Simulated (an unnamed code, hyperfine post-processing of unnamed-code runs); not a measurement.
## NaGdSe2: paramagnetic NMR shifts

Wanted: contact shifts and dipolar anisotropies of 23Na and 77Se in paramagnetic NaGdSe2 at 340 K.

Method: DFT, PBEsol+U, plane-wave PAW, default files (PAW set soft_2), collinear spin, scalar-relativistic, in the unnamed code.

**1. Set-up**

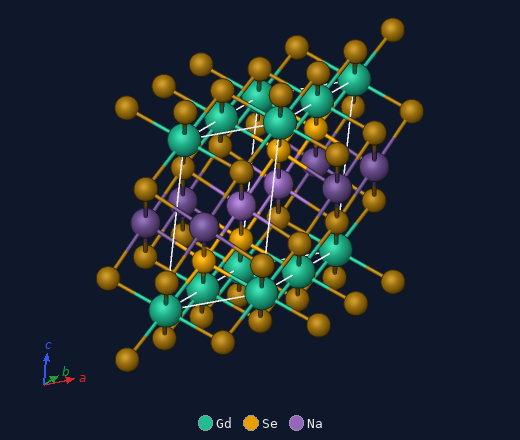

Start, viewed slightly off an axis; gadolinium teal, selenium orange, sodium purple. Some periodic images of atoms are drawn too.

The cell is a computed entry of the Materials Project; it need not be the form that is stable at ambient conditions. The run's cell holds 8 atoms, a multiple of the primitive cell, so that one ion can be reversed against another. The atoms were relaxed beforehand at this level of theory at fixed cell, with all moments parallel.

**2. All moments parallel**

With all Gd moments parallel, the spin density at each nucleus is that of the fully magnetised paramagnet. A Hubbard U holds the open shell closer to the ion than the plain functional does, which changes how much spin reaches the ligands.

input.yaml

```yaml
crystal:
  lattice:
    - [-2.08535379, 3.61193871, 0.0]
    - [-8.34141514, 0.0, 0.0]
    - [-2.08535379, 1.20397957, 6.91234536]
  atoms:
    - { symbol: Gd, position: [0.0, 0.0, 0.0], spin: 7.0 }
    - { symbol: Gd, position: [0.0, 0.5, 0.0], spin: 7.0 }
    - { symbol: Se, position: [0.7436048871, 0.3717556516, 0.7692789225] }
    - { symbol: Se, position: [0.7436048871, 0.8717556516, 0.7692789225] }
    - { symbol: Se, position: [0.2563951129, 0.1282443484, 0.2307210775] }
    - { symbol: Se, position: [0.2563951129, 0.6282443484, 0.2307210775] }
    - { symbol: Na, position: [0.5, 0.25, 0.5] }
    - { symbol: Na, position: [0.5, 0.75, 0.5] }
magnetization:
  spin_polarized: true
kpoints:
  mp_grid: { grid: [6, 6, 6] }
scf:
  lower_state_search: "off"
  occupations: { method: fermi_dirac, width: 0.02 }
hamiltonian:
  xc: pbesol
  hubbard: [{ species: Gd, l: f, u_eff: 6 }]
output:
  efg:
    contact_densities: true
    quadrupole_moments_barn: { Gd: 1.27, Na: 0.104 }
  forces: false
  write_density: true
  write_potential: true
  elf: true
  volumetric_format: npy
```

Run with:

```
> dft run input.yaml --threads 4 --pin off --max-ram 8192MiB --backend cpu --events-out ev --progress --plain --runs-dir out
```

Numbers of over 12 decimals in the logs are rounded to 6 here.

The program printed:

```text
[a pick of lines, long numbers rounded; other set-up, energy and force rows are left out]
Functional definition: PBEsol
Crystal: 8 atoms, lattice volume = 208.260 Å³
Basis set: ecut = 420 eV, 4047 PW (Γ)
Symmetry: 8 space group operations
Magnetic group: BNS 12.58 (UNI 65), of the structure as read, at distance tolerance 5.9e-5 Å
k-points: 68 of 216
Functional: x = pbesol(κ = 0.804, μ = 0.123457), c = pbesol(β = 0.046)
SCF iter   1: F=—  HF=-43116.120806 eV  |F-HF|=—  |Δ(HF+E_count)|=         —  Δρ=1.56e-1 (↑1.56e-1 ↓8.09e-2)  dr2=6.57e1  dr2_m=2.16e1  M=12.518 μB ∫|m|=12.793 μB  β_m=1.00  ethr=3.10e-3  ⟨swp⟩=6.0  Hψ=39705  notcnv=0  defer=30
preconditioner: auto → Kerker (q_TF=auto, 2.482 Å⁻¹)  [metal: Δε(μ)=0.009 eV  Ē_g=8.418 eV  σ=0.020 eV  W_gap=0.12  n_scr=54 (ndim 8)  ℏωp=17.5 eV  f_vac=0.001  D(μ)=34.58/eV (n_scr^D=580)]
SCF iter   2: F=—  HF=-43114.867660 eV  |F-HF|=—  |Δ(HF+E_count)|=    1.25e0  Δρ=9.67e-2 (↑5.84e-2 ↓9.67e-2)  dr2=4.49e0  dr2_m=1.08e1  M=14.000 μB ∫|m|=14.537 μB  β_m=1.00  ethr=3.10e-3  ⟨swp⟩=4.5  Hψ=24114  notcnv=0  defer=958
preconditioner: auto → Resta (q_TF=auto, 2.482 Å⁻¹)  ε∞=4.9  [insulator: Δε(μ)=1.137 eV  Ē_g=8.805 eV  σ=0.020 eV  W_gap=1.00  n_scr=54 (ndim 8)  ℏωp=17.5 eV  f_vac=0.000  D(μ)=0.00/eV (n_scr^D=0)  ε∞_Penn≈4.9]
SCF iter   3: F=—  HF=-43109.699257 eV  |F-HF|=—  |Δ(HF+E_count)|=    5.17e0  Δρ=2.07e-2 (↑1.37e-2 ↓2.07e-2)  dr2=1.75e0  dr2_m=9.17e-2  M=14.000 μB ∫|m|=14.549 μB  β_m=1.00  ethr=3.10e-3  ⟨swp⟩=3.7  Hψ=21513  notcnv=0  defer=927
SCF iter   4: F=—  HF=-43113.671373 eV  |F-HF|=—  |Δ(HF+E_count)|=    3.97e0  Δρ=6.84e-3 (↑6.84e-3 ↓4.57e-3)  dr2=2.08e-1  dr2_m=7.96e-3  M=14.000 μB ∫|m|=14.401 μB  β_m=0.30  ethr=1.48e-3  ⟨swp⟩=3.7  Hψ=22049  notcnv=0  defer=946
SCF iter   5: F=—  HF=-43115.638702 eV  |F-HF|=—  |Δ(HF+E_count)|=    1.97e0  Δρ=3.51e-3 (↑3.50e-3 ↓3.51e-3)  dr2=7.56e-2  dr2_m=7.07e-4  M=14.000 μB ∫|m|=14.440 μB  β_m=0.59  ethr=1.76e-4  ⟨swp⟩=4.0  Hψ=21900  notcnv=0  defer=971
SCF iter   6: F=—  HF=-43117.712178 eV  |F-HF|=—  |Δ(HF+E_count)|=    2.07e0  Δρ=2.50e-3 (↑1.64e-3 ↓2.50e-3)  dr2=4.70e-2  dr2_m=5.51e-4  M=14.000 μB ∫|m|=14.437 μB  β_m=0.53  ethr=6.40e-5  ⟨swp⟩=3.8  Hψ=19947  notcnv=0  defer=1023
SCF iter   7: F=—  HF=-43117.680399 eV  |F-HF|=—  |Δ(HF+E_count)|=   3.18e-2  Δρ=1.14e-3 (↑1.14e-3 ↓9.75e-4)  dr2=3.63e-3  dr2_m=1.60e-3  M=14.000 μB ∫|m|=14.432 μB  β_m=0.77  ethr=3.98e-5  ⟨swp⟩=3.8  Hψ=21776  notcnv=0  defer=1118
SCF iter   8: F=—  HF=-43117.680809 eV  |F-HF|=—  |Δ(HF+E_count)|=   4.10e-4  Δρ=3.15e-4 (↑3.15e-4 ↓2.59e-4)  dr2=7.56e-4  dr2_m=3.96e-5  M=14.000 μB ∫|m|=14.432 μB  β_m=0.88  ethr=3.07e-6  ⟨swp⟩=2.3  Hψ=15161  notcnv=0  defer=1151
SCF iter   9: F=—  HF=-43117.681086 eV  |F-HF|=—  |Δ(HF+E_count)|=   2.77e-4  Δρ=8.85e-5 (↑8.85e-5 ↓8.66e-5)  dr2=1.04e-4  dr2_m=2.38e-6  M=14.000 μB ∫|m|=14.432 μB  β_m=0.84  ethr=6.40e-7  ⟨swp⟩=2.0  Hψ=17642  notcnv=0  defer=1151
SCF iter  10: F=—  HF=-43117.681076 eV  |F-HF|=—  |Δ(HF+E_count)|=   9.92e-6  Δρ=4.32e-5 (↑4.32e-5 ↓3.89e-5)  dr2=2.20e-5  dr2_m=4.88e-7  M=14.000 μB ∫|m|=14.432 μB  β_m=0.88  ethr=8.77e-8  ⟨swp⟩=2.0  Hψ=17488  notcnv=0  defer=1151
SCF iter  11: F=—  HF=-43117.681283 eV  |F-HF|=—  |Δ(HF+E_count)|=   2.07e-4  Δρ=1.18e-5 (↑1.18e-5 ↓1.10e-5)  dr2=1.74e-6  dr2_m=1.94e-8  M=14.000 μB ∫|m|=14.432 μB  β_m=0.88  ethr=1.87e-8  ⟨swp⟩=2.0  Hψ=17699  notcnv=0  defer=1151
SCF iter  12: F=—  HF=-43117.681284 eV  |F-HF|=—  |Δ(HF+E_count)|=   1.06e-6  Δρ=3.28e-6 (↑3.13e-6 ↓3.28e-6)  dr2=1.28e-7  dr2_m=5.99e-10  M=14.000 μB ∫|m|=14.432 μB  β_m=0.94  ethr=1.47e-9  ⟨swp⟩=2.4  Hψ=16111  notcnv=0  defer=1151
SCF iter  13: F=-43117.681284 eV  HF=-43117.681284 eV  |F-HF|=1.09e-9  |Δ(HF+E_count)|=   1.04e-7  Δρ=8.86e-7 (↑8.86e-7 ↓7.73e-7)  dr2=7.40e-9  dr2_m=1.93e-10  M=14.000 μB ∫|m|=14.432 μB  ethr=8.47e-11  ⟨swp⟩=10.7  Hψ=39702  notcnv=0
SCF 1 converged in 13 iterations: F = -43117.681284 eV  dr2 = 7.40e-9
SCF converged after 13 iterations
Magnetization: 14.0000 μB (66.0000 up, 52.0000 down)
Absolute magnetization: 14.4234 μB (∫|ρ↑−ρ↓|, with the PAW one-centre terms)
Per-site moments (μB) at R_I (Å): [(7.004332, 1.191307), (7.004332, 1.191307), (-0.039200, 1.191307), (-0.039200, 1.191307), (-0.039200, 1.191307), (-0.039200, 1.191307), (-0.00389537, 1.255407), (-0.00389537, 1.255407)]
Free energy (F): -43117.681284 eV
Fermi energy:    8.174907 eV
--- PAW observables at the nuclei: V_zz in 10²¹ V/m², potentials from the cell's mean, atoms counted from 1 ---
  atom   1  Gd V_zz =    +2.123779   η = 0.0155   by run symmetry: allowed   C_q = +65.2180 MHz
            electrostatic potential = -11770.856024 V   contact ρ = 3977472.905936 e/Å³   contact ρ_s (e/Å³): all electrons +6.129230, valence +77.661944
  atom   2  Gd V_zz =    +2.123779   η = 0.0155   by run symmetry: allowed   C_q = +65.2180 MHz
            electrostatic potential = -11770.856024 V   contact ρ = 3977472.905936 e/Å³   contact ρ_s (e/Å³): all electrons +6.129230, valence +77.661944
  atom   3  Se V_zz =    -0.153866   η = 0.5972   by run symmetry: allowed
            electrostatic potential = -4710.506523 V   contact ρ = 262388.150072 e/Å³   contact ρ_s (e/Å³): all electrons -0.304123, valence -0.249218
  atom   4  Se V_zz =    -0.153866   η = 0.5972   by run symmetry: allowed
            electrostatic potential = -4710.506523 V   contact ρ = 262388.150072 e/Å³   contact ρ_s (e/Å³): all electrons -0.304123, valence -0.249218
  atom   5  Se V_zz =    -0.153866   η = 0.5972   by run symmetry: allowed
            electrostatic potential = -4710.506523 V   contact ρ = 262388.150072 e/Å³   contact ρ_s (e/Å³): all electrons -0.304123, valence -0.249218
  atom   6  Se V_zz =    -0.153866   η = 0.5972   by run symmetry: allowed
            electrostatic potential = -4710.506523 V   contact ρ = 262388.150072 e/Å³   contact ρ_s (e/Å³): all electrons -0.304123, valence -0.249218
  atom   7  Na V_zz =    -0.091431   η = 0.0186   by run symmetry: allowed   C_q = -0.2299 MHz
            electrostatic potential = -979.926511 V   contact ρ = 5876.064606 e/Å³   contact ρ_s (e/Å³): all electrons -0.037295, valence -0.036484
  atom   8  Na V_zz =    -0.091431   η = 0.0186   by run symmetry: allowed   C_q = -0.2299 MHz
            electrostatic potential = -979.926511 V   contact ρ = 5876.064606 e/Å³   contact ρ_s (e/Å³): all electrons -0.037295, valence -0.036484
--- Band table (eV; the first three rows and the last of 136) ---
  k-point 0 ↑: bands = ["-43.2404", "-43.2401", "-38.6817", "-38.6801", "-38.6801", "-38.6801", "-38.6800", "-38.6800", "-38.6800", "-38.6799", "-38.6744", "-38.6744", "-38.6743", "-38.6743", "-38.6743", "-38.6742", "-38.6742", "-38.6742", "-38.6741", "-38.6741", "-38.6741", "-38.6741", "-37.2595", "-37.2514", "-15.3329", "-15.3264", "-15.3244", "-15.3225", "-15.3220", "-15.3220", "-14.7278", "-14.6773", "-14.6301",  [...]
  k-point 1 ↑: bands = ["-43.2404", "-43.2401", "-38.6817", "-38.6801", "-38.6801", "-38.6801", "-38.6800", "-38.6800", "-38.6800", "-38.6799", "-38.6744", "-38.6744", "-38.6743", "-38.6743", "-38.6743", "-38.6742", "-38.6742", "-38.6742", "-38.6741", "-38.6741", "-38.6741", "-38.6741", "-37.2595", "-37.2514", "-15.3330", "-15.3261", "-15.3245", "-15.3226", "-15.3220", "-15.3220", "-14.7277", "-14.6778", "-14.6300",  [...]
  k-point 2 ↑: bands = ["-43.2404", "-43.2401", "-38.6817", "-38.6801", "-38.6801", "-38.6801", "-38.6800", "-38.6800", "-38.6800", "-38.6799", "-38.6744", "-38.6744", "-38.6743", "-38.6743", "-38.6743", "-38.6742", "-38.6742", "-38.6742", "-38.6742", "-38.6742", "-38.6741", "-38.6740", "-37.2595", "-37.2514", "-15.3332", "-15.3255", "-15.3245", "-15.3228", "-15.3220", "-15.3220", "-14.7274", "-14.6786", "-14.6298",  [...]
  k-point 67 ↓: bands = ["-43.2413", "-43.2413", "-38.6873", "-38.6872", "-38.6868", "-38.6868", "-38.6868", "-38.6867", "-38.6867", "-38.6867", "-38.6813", "-38.6813", "-38.6813", "-38.6813", "-38.6811", "-38.6811", "-38.6811", "-38.6811", "-38.6807", "-38.6807", "-38.6807", "-38.6806", "-34.1754", "-34.1754", "-15.3321", "-15.3321", "-15.3279", "-15.3279", "-15.3243", "-15.3243", "-12.5078", "-12.5076", "-12.4154", [...]
Occupation matrices written to <dir>
```

The job ended after 46 s (4 threads of Arm Neoverse V2, shared host; peak memory 2 GiB; 2.8 min of CPU time).

The cell holds 14.00 μB on 2 Gd, so S = 3.50. The contact field is B = (2μ₀/3) μB ρ_s, 7.769 T for 1 e/Å³, and A_iso = γB/(2πS) sums over all ions. The valence part leaves out the polarisation of the shells that the files keep in the core (H has none; for Li and Na most or all inner electrons count as valence):

```
site  atom  atoms in cell                                   links to Gd  field (T)  valence part (T)  A_iso (MHz)
  Na     7              2  12 Gd through links of 90° (12) and 176° (6)     -0.290            -0.283       -0.933
  Se     3              4                      bonded to 3 Gd at 2.89 Å      -2.36             -1.94        -5.51
```

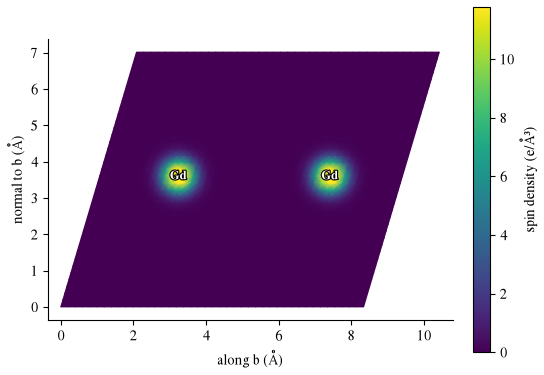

Spin density in the bc plane at fractional x = 0.000, with atoms of Gd within 0.2 Å of it. The map starts off the cell's origin, so that atoms lie inside it.

**3. Spin flips**

Above the ordering point the moments are not free: their couplings set the Weiss constant, which scales every shift. Reversing one ion measures these couplings, and shows at once how much of each shift that ion sends.

Edit input.yaml of step 2 so:

```diff
@@ -6,3 +6,3 @@
   atoms:
-    - { symbol: Gd, position: [0.0, 0.0, 0.0], spin: 7.0 }
+    - { symbol: Gd, position: [0.0, 0.0, 0.0], spin: -7.0 }
     - { symbol: Gd, position: [0.0, 0.5, 0.0], spin: 7.0 }
@@ -29,5 +29 @@
   forces: false
-  write_density: true
-  write_potential: true
-  elf: true
-  volumetric_format: npy
```

The program printed:

```text
[a pick of lines, long numbers rounded; other set-up, energy and force rows are left out]
[...]
atom   1  Gd V_zz =    +2.143809   η = 0.0012   by run symmetry: allowed   C_q = +65.8331 MHz
[...]
atom   2  Gd V_zz =    +2.143809   η = 0.0012   by run symmetry: allowed   C_q = +65.8331 MHz
[...]
atom   3  Se V_zz =    -0.142163   η = 0.6646   by run symmetry: allowed
[...]
atom   4  Se V_zz =    -0.142163   η = 0.6646   by run symmetry: allowed
[...]
atom   5  Se V_zz =    -0.142163   η = 0.6646   by run symmetry: allowed
[...]
atom   6  Se V_zz =    -0.142163   η = 0.6646   by run symmetry: allowed
[...]
atom   7  Na V_zz =    -0.090827   η = 0.0142   by run symmetry: allowed   C_q = -0.2284 MHz
[...]
atom   8  Na V_zz =    -0.090827   η = 0.0142   by run symmetry: allowed   C_q = -0.2284 MHz
[...]
Occupation matrices written to <dir>
```

The job ended after 22 s (4 threads; peak memory 2 GiB).

The parallel state has -43117.6813 eV at zero smearing. Each flip reverses one ion with all its periodic images. It gives an energy and, by half the change of the contact field, the share of that set of ions in each shift at 340 K (ppm; atoms of one site can get unlike shares):

```
atom reversed  energy (eV)  change (meV)    Na             Se
          Gd1  -43117.6827          -1.4  -859  -9110 / -4900
```

In mean-field theory Θ = ΔE (S + 1) / (6 S k_B): Θ = -3 K. Couplings between an ion and its own images are missing, and in this cell images lie no farther than 1.2 times the shortest distance between magnetic ions, so couplings that may matter are lost and this Θ is not relied on. Θ = 0 is used for the shifts.

**4. Cost against result**

Spin transfer to the ligands hangs on how far the functional delocalises the open shell, so other levels show how much the fields depend on it.

Contact fields (T) with all moments parallel; times on 4 threads of Arm Neoverse V2, shared host. HSE06 ran on a 4×4×4 mesh, against 6×6×6 for the first row. r2SCANh ran on a 4×4×4 mesh, against 6×6×6 for the first row. Each level takes the cutoff that its files ask for.

```
            level  moment (μB)     time      Na     Se
PBEsol +U Gd 6 eV        14.00     46 s  -0.290  -2.36
r2SCAN +U Gd 2 eV        14.00  2.4 min  -0.354  -4.18
   LDA +U Gd 6 eV        14.00     43 s  -0.290  -2.52
            HSE06        14.00  3.9 min  -0.234  -2.57
          r2SCANh        14.00  6.7 min  -0.327  -4.14
```

**5. Shifts at temperature**

The shift is δ = B · g μB (S + 1) / (3 k_B (T − Θ)) with g = 2; at 340 K and Θ = 0 K one tesla gives 5927 ppm. The anisotropy is a sum over point dipoles on the Gd ions, scaled alike; on atoms bound to Gd, spin in their own p shell adds an anisotropy that this leaves out.

```
site  nucleus  δ_iso (ppm)  reduced anisotropy (ppm)  asymmetry
  Na     23Na        -1720                      2700       0.00
  Se     77Se       -14000                      -550       0.00
```

The reduced anisotropy is δ_zz − δ_iso, with zz the principal value farthest from δ_iso. The flips give a small Θ, as is common among 4f⁷ ions.

23Na MAS at 7.05 T (79.4 MHz), 62.5 kHz, 340 K; contact and dipolar shift alone, no orbital or quadrupolar part; lines under 1.5 % of the strongest are left out. NMR lines, with heights relative to the strongest:

```
position (ppm)      label  intensity
       -4077.5      Na -3        3.5
       -3290.8      Na -2         28
       -2504.1      Na -1        100
       -1717.4  Na centre         59
        -930.7      Na +1         27
        -143.9      Na +2         41
         642.8      Na +3         13
        1429.5      Na +4        4.3
```

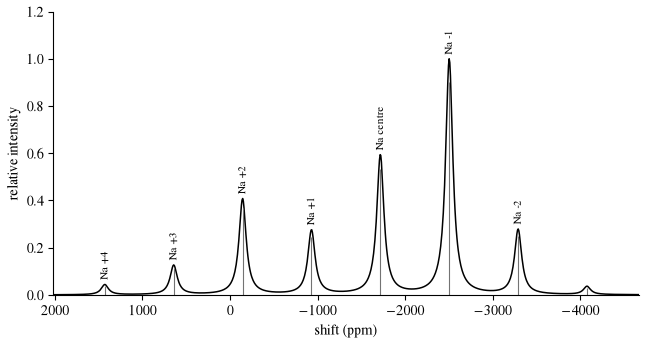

The NMR spectrum, broadened with Lorentzians of width 98 ppm; bars mark the lines.

**6. What came out**

| Quantity | Value |
| --- | --- |
| spin of Gd | 3.50 |
| Weiss constant, mean field (rough, not used) | -3 K |
| 23Na contact shift at 340 K, Θ = 0 K | -1720 ppm |
| 77Se contact shift at 340 K, Θ = 0 K | -14000 ppm |

**Reading.** At 340 K the Gd moments shift 23Na on Na by -1720 ppm and 77Se on Se by -14000 ppm, scaled with a pure Curie law. No measured Weiss constant is at hand, and the one from single flips is too rough to scale with, so the shifts are given for a pure Curie law; each 30 K of Θ would move them by about 9 %. Over the levels shown that keep the moment, the field at Na runs from -0.354 T (r2SCAN +U Gd 2 eV) to -0.234 T (HSE06). 2 further runs of this session (trial settings, or flips that did not finish) are not shown. The shift of Na is negative: the spin density at the nucleus is opposite to the Gd moments, the mark of spin polarisation outweighing delocalisation. All this holds only well above the ordering temperature and the strongest exchange, neither of which is computed. The orbital (chemical) shift and the pseudocontact shift from g anisotropy are not included. The contact density that the log prints at Gd itself is not to be used: it has the opposite sign to measured fields of 4f⁷ ions. Fields at its neighbours can be tens of per cent off. For anions bound to the magnetic ion the point-dipole anisotropy lacks the spin in their own p orbitals, and their lines are broad and relax fast. The dipole sum is for a spherical crystallite; bulk susceptibility, which broadens real lines, and quadrupolar couplings are left out.

[Logs are printed without paths, hosts, clocks, repeated set-up lines and the standing remarks that a program may print on its own settings, such as how far it seeks lower states.]

[Hosts, paths, dates, database ids (printed as entryN), source tags and the programs' standing remarks are cut or masked in the printed files.]
